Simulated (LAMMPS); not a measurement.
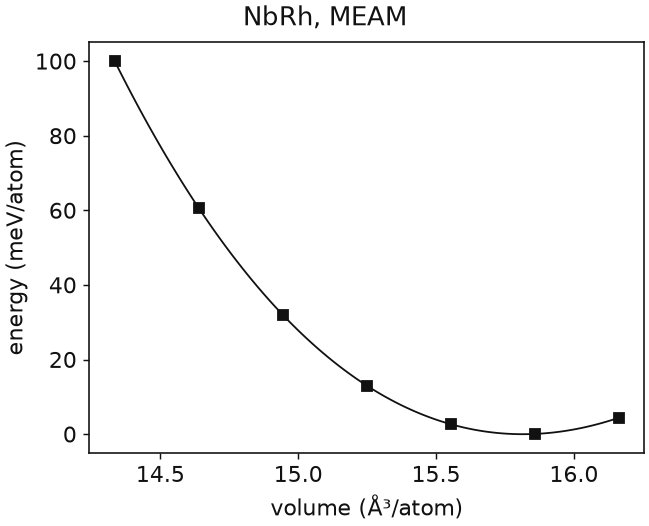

The picture above shows the energy against volume for NbRh, space group Pmma (No. 51).

The given structure:
```yaml
crystal:
  lattice:
    - [4.51000, 0.00000, 0.00000]
    - [0.00000, 2.81300, 0.00000]
    - [0.00000, 0.00000, 4.80800]
  atoms:
    - { symbol: Rh, position: [0.75000, 0.50000, 0.32800] }
    - { symbol: Rh, position: [0.25000, 0.50000, 0.67200] }
    - { symbol: Nb, position: [0.75000, 0.00000, 0.81800] }
    - { symbol: Nb, position: [0.25000, 0.00000, 0.18200] }
```

How it was computed, with LAMMPS 22 Jul 2025 update 4: interatomic potential or force field; energies at scaled volumes of the given cell, shape and fractions fixed unless a setting frees them, counted from the fit's minimum, third-order Birch-Murnaghan fit.

- method: MEAM
- potentials: library.meam

From this curve and the settings, what does the calculation give for the pressure at the same points?

The pressure falls from 23.75 GPa at volume 14.33 Å³/atom to −3.98 GPa at 16.16 Å³/atom, and changes sign near 15.82 Å³/atom.

```csv
volume (Å³/atom),pressure (GPa)
14.33,23.75
14.64,17.78
14.94,12.42
15.25,7.62
15.55,3.32
15.86,-0.53
16.16,-3.98
```

Keep in mind: cross terms by mixing rule; shape and atomic fractions are frozen while scaling, which makes layered, chain and framework solids too stiff.

The LAMMPS run behind this needed 0.17 s of wall time on one thread of Intel Xeon Platinum 8259CL (Skylake/Cascade Lake). Launch command: `lmp -in in.lammps -log none -nocite`. The host was shared with other jobs.
